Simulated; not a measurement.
# Sb on the Zn site in ZnS: how the atoms around it move

Sb on the Zn site in ZnS, a crystal with space group F4̄3m: charge state +1, in a supercell of 54 atoms. The atoms were relaxed with r²SCAN.

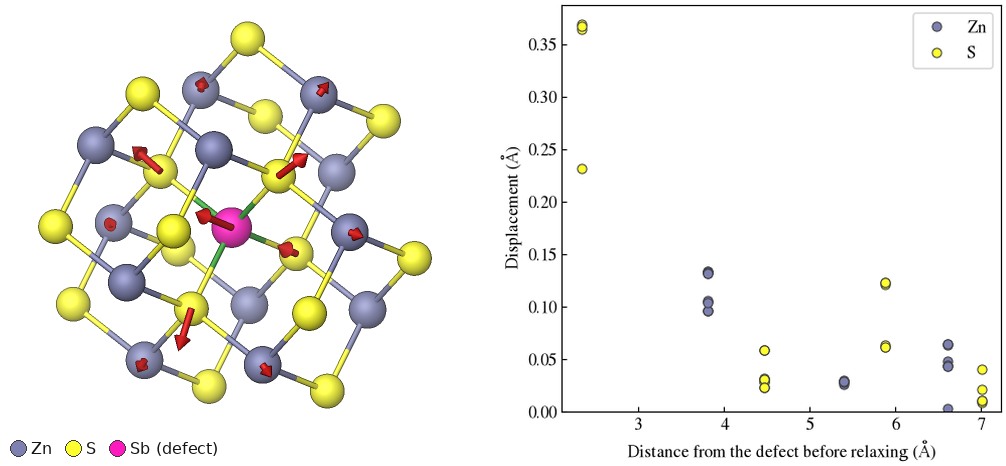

Left: the surroundings of the defect before relaxing, with arrows 3 times as long as the displacements. Right: how far each other atom moves.

The nearest neighbours of the Sb atom are four S. Their distance from it grows from 2.33 to 2.58 Å on average. Sb itself leaves the site's centre by 0.44 Å. The largest displacement of another atom is 0.37 Å; beyond 5.7 Å, half the shortest distance between a defect and its periodic image, no atom moves by more than 0.13 Å.

Run time: 4.5 min on 4 threads of Arm Neoverse V1, shared host (relaxation of atoms, r2SCAN, Zn26SbS27, 54 atoms, charge +1, k-mesh 1×1×1, cutoff 500 eV).
